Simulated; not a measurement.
C$_{2}$H$_{4}$AlSi (charge −1): single-point calculation

C$_{2}$H$_{4}$AlSi, charge −1, computed with RKS B3LYP-D4/def2-TZVPPD.

The geometry comes from this level: PBE0-D4/def2-TZVPD.

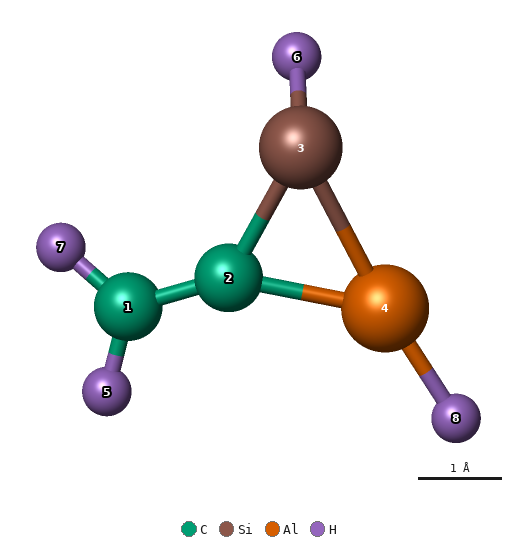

**Figure 1.** The structure (ball-and-stick view, seen on its broad side; atoms are numbered from 1 in the order of the input). Sticks mark near contacts.

Input file:
```yaml
crystal:
  periodic: [false, false, false]
  atoms:
    - {symbol: C, position_ang: [-0.003043, 0.995903, -0.595776]}
    - {symbol: C, position_ang: [0.411172, -0.003456, 0.195841]}
    - {symbol: Si, position_ang: [1.977299, -0.445621, 1.232373]}
    - {symbol: Al, position_ang: [0.244105, -1.882114, 0.645647]}
    - {symbol: H, position_ang: [-1.016848, 1.038912, -1.003483]}
    - {symbol: H, position_ang: [3.195468, -0.540166, 0.309616]}
    - {symbol: H, position_ang: [0.639157, 1.837004, -0.882490]}
    - {symbol: H, position_ang: [-0.946069, -2.968327, 0.462807]}
basis:
  gaussian: {orbitals: "def2-TZVPPD.json"}
total_charge: -1
hamiltonian: {xc: {name: B3LYP}, dispersion: d4}
```

Hardware: 2 threads of Arm Neoverse V2, 23 GiB of memory available, shared host.

Launched with:
```bash
dft run in.yaml --threads 2 --pin off --events-out ev --progress --plain --max-ram 4352MiB
```

Output:
```
Functional definition: B3LYP
  name "B3LYP"
  cite "Stephens, Devlin, Chabalowski & Frisch, J. Phys. Chem. 98, 11623 (1994) doi:10.1021/j100096a001"
  cite "Becke, Phys. Rev. A 38, 3098 (1988) doi:10.1103/PhysRevA.38.3098"
  cite "Lee, Yang & Parr, Phys. Rev. B 37, 785 (1988) doi:10.1103/PhysRevB.37.785"
  cite "Vosko, Wilk & Nusair, Can. J. Phys. 58, 1200 (1980) doi:10.1139/p80-159"
  parameter a0 = 0.2
  parameter ax = 0.72
  parameter ac = 0.81
  exchange = (1 - a0 - ax)*slater_x + ax*b88_x + a0*exact_x
  correlation = (1 - ac)*vwn_rpa_c + ac*lyp_c
1207 factors; their error is unknown
mean field evaluation 1: about -16609.2915 eV, gradient 4.3e1 eV
mean field evaluation 2: about -16581.2960 eV, gradient 9.9e1 eV
mean field evaluation 4: about -16614.2708 eV, gradient 4.6e0 eV
mean field evaluation 8: about -16614.3507 eV, gradient 1.9e-1 eV
mean field evaluation 16: about -16614.3750 eV, gradient 5.1e-4 eV
mean field -16614.37499799 eV, -610.5670195483 hartree, gradient 2.3e-5 eV, S^2 0.000000; 0 other end points of the search recorded, 0 dependent functions left out
reference -16614.37529026 eV, -610.5670302892 hartree; 22, 22 occupied and 216, 216 virtual orbitals, 1207 factors
Total energy: -16614.74903297 eV, -610.5807650804 hartree
```

Key numbers:

```json
{"quantity": "outcome", "value": "converged"}
{"quantity": "total energy", "value": "−16614.7490 eV"}
{"quantity": "mean-field energy", "value": "−16614.3753 eV"}
{"quantity": "dispersion energy", "value": "−0.3737 eV"}
{"quantity": "SCF solution under orbital rotations", "value": "stable"}
{"quantity": "wall time", "value": "4.2 s (CPU time 8 s)"}
{"quantity": "peak memory", "value": "0.43 GiB"}
```
